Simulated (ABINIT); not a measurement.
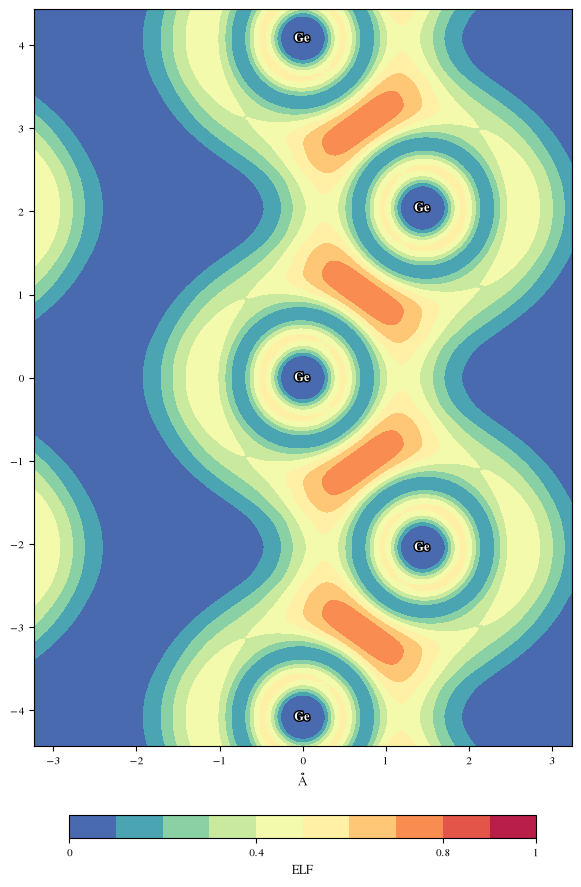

The picture shows: Ge. ELF on the (110) plane of the conventional cell.

Space group Fd-3m.

All numbers below come from ABINIT 10.8.3, ABINIT Kohn-Sham DFT of a periodic cell, PBE, PseudoDojo NC SR PBE v0.4.1 standard.

In a pseudopotential calculation such maps are meaningful between the atoms, not at the nuclei.

```cif
data_structure
_symmetry_space_group_name_H-M 'P 1'
_symmetry_Int_Tables_number 1
_cell_length_a 5.7716
_cell_length_b 5.7716
_cell_length_c 5.7716
_cell_angle_alpha 90.000
_cell_angle_beta 90.000
_cell_angle_gamma 90.000
_cell_volume 192.26
loop_
_atom_site_label
_atom_site_type_symbol
_atom_site_fract_x
_atom_site_fract_y
_atom_site_fract_z
_atom_site_occupancy
Ge1 Ge 0.25000 0.25000 0.25000 1
Ge2 Ge 0.75000 0.75000 0.25000 1
Ge3 Ge 0.75000 0.25000 0.75000 1
Ge4 Ge 0.25000 0.75000 0.75000 1
Ge5 Ge 0.00000 0.00000 0.00000 1
Ge6 Ge 0.50000 0.50000 0.00000 1
Ge7 Ge 0.50000 0.00000 0.50000 1
Ge8 Ge 0.00000 0.50000 0.50000 1
```

Q: Read the bonding off the picture.

A:
- Atoms in the plane: Ge.
- Ge–Ge (2.50 Å): the ELF peaks at about 0.80 between the atoms, as expected for localised, covalent bonding.

Timing: the PBE single point behind this (2 atoms in its input) needed 25 s (wall time) on one thread of Arm Neoverse V2. Launch command: `abinit run.abi > log 2>&1`. The host was shared with other jobs.
